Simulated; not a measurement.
System: MnIn2Se2S2.

Space group R3m; the calculation finds a residual pressure of about −3 GPa at this fixed cell; spin-polarised. Net moment 4.7 μB in the 7-atom cell of the calculation; other magnetic orders weren't tried. The cell comes from a database of computed structures, not from a measurement.

```yaml
crystal:
  lattice:
    - [4.07350, 0.00000, 0.00000]
    - [-2.03675, 3.52775, 0.00000]
    - [0.00000, 0.00000, 38.36700]
  atoms:
    - { symbol: Mn, position: [0.00000, 0.00000, 0.76808] }
    - { symbol: Mn, position: [0.66667, 0.33333, 0.10141] }
    - { symbol: Mn, position: [0.33333, 0.66667, 0.43475] }
    - { symbol: In, position: [0.66667, 0.33333, 0.33717] }
    - { symbol: In, position: [0.33333, 0.66667, 0.67050] }
    - { symbol: In, position: [0.00000, 0.00000, 0.00383] }
    - { symbol: In, position: [0.66667, 0.33333, 0.56688] }
    - { symbol: In, position: [0.33333, 0.66667, 0.90022] }
    - { symbol: In, position: [0.00000, 0.00000, 0.23355] }
    - { symbol: Se, position: [0.66667, 0.33333, 0.45669] }
    - { symbol: Se, position: [0.33333, 0.66667, 0.79002] }
    - { symbol: Se, position: [0.00000, 0.00000, 0.12335] }
    - { symbol: Se, position: [0.00000, 0.00000, 0.86867] }
    - { symbol: Se, position: [0.66667, 0.33333, 0.20200] }
    - { symbol: Se, position: [0.33333, 0.66667, 0.53534] }
    - { symbol: S, position: [0.00000, 0.00000, 0.70371] }
    - { symbol: S, position: [0.66667, 0.33333, 0.03704] }
    - { symbol: S, position: [0.33333, 0.66667, 0.37038] }
    - { symbol: S, position: [0.66667, 0.33333, 0.63214] }
    - { symbol: S, position: [0.33333, 0.66667, 0.96547] }
    - { symbol: S, position: [0.00000, 0.00000, 0.29880] }
```

Theory: DFT PBEsol, scalar-relativistic, plane waves, PAW.

What will a map of ρ − Σ ρ(atoms) show?

Answer. Mn–S (2.47 Å): Δρ is +0.07 e/Å³ at the midpoint.
- Mn–Se (2.50 Å): Δρ is +0.09 e/Å³ at the midpoint, with a peak of 0.1 e/Å³ 1.1 Å from Se: bond charge of a polar bond.
- In–S (2.50 Å): Δρ is +0.08 e/Å³ at the midpoint, with a peak of 0.11 e/Å³ 1.0 Å from S: bond charge of a polar bond.
- In–Se (2.64 Å): Δρ is +0.08 e/Å³ at the midpoint, with a peak of 0.1 e/Å³ 1.1 Å from Se: bond charge of a polar bond.
- Over the whole cell, outside the masked cores, the largest gain lies at the edge of the masked core of S, and the largest loss lies at the edge of the masked core of In.
- In all about 0.21 e an atom is rearranged against the free atoms.
- Bader charges: Mn +1.03, In +0.99 to +1.22, Se −0.90 to −0.60 and S −0.87 e.

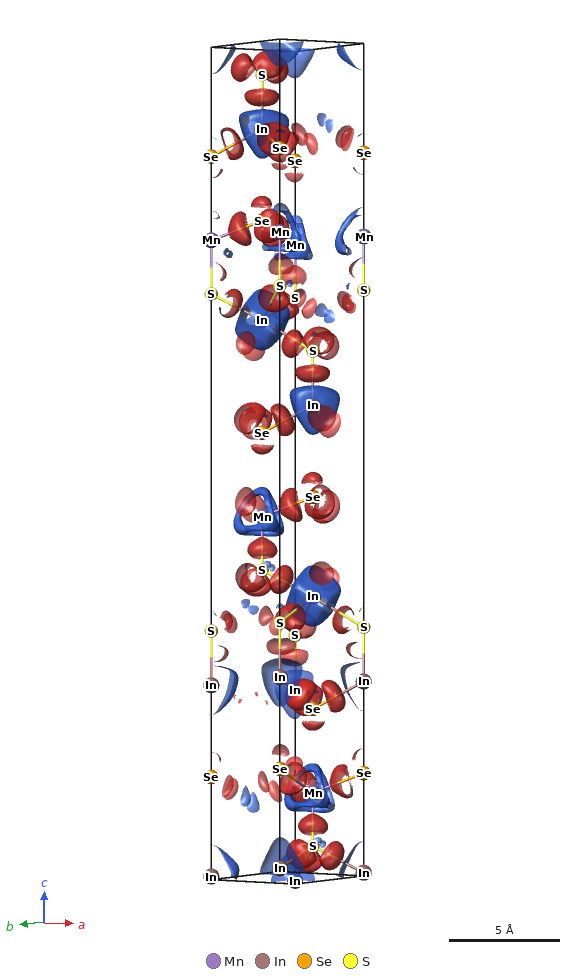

Computed deformation density: red surfaces at +0.03 and blue ones at −0.03 e/Å³, in the conventional cell seen at an oblique angle (the regions close to the nuclei are left out).

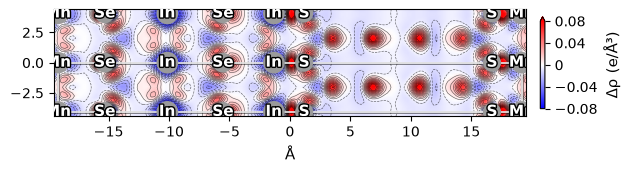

Computed deformation density: a map on the (11̄0) plane of the conventional cell, with grey discs over the atomic cores.

Cores are masked to 0.9 Å (Mn), 0.9 Å (In), 0.8 Å (Se) and 0.7 Å (S).

In a PAW calculation such maps are meaningful between the atoms, not at the nuclei.

The run took 13 min on 2 threads of Arm Neoverse N1, on a shared host, peak memory 2.8 GiB.
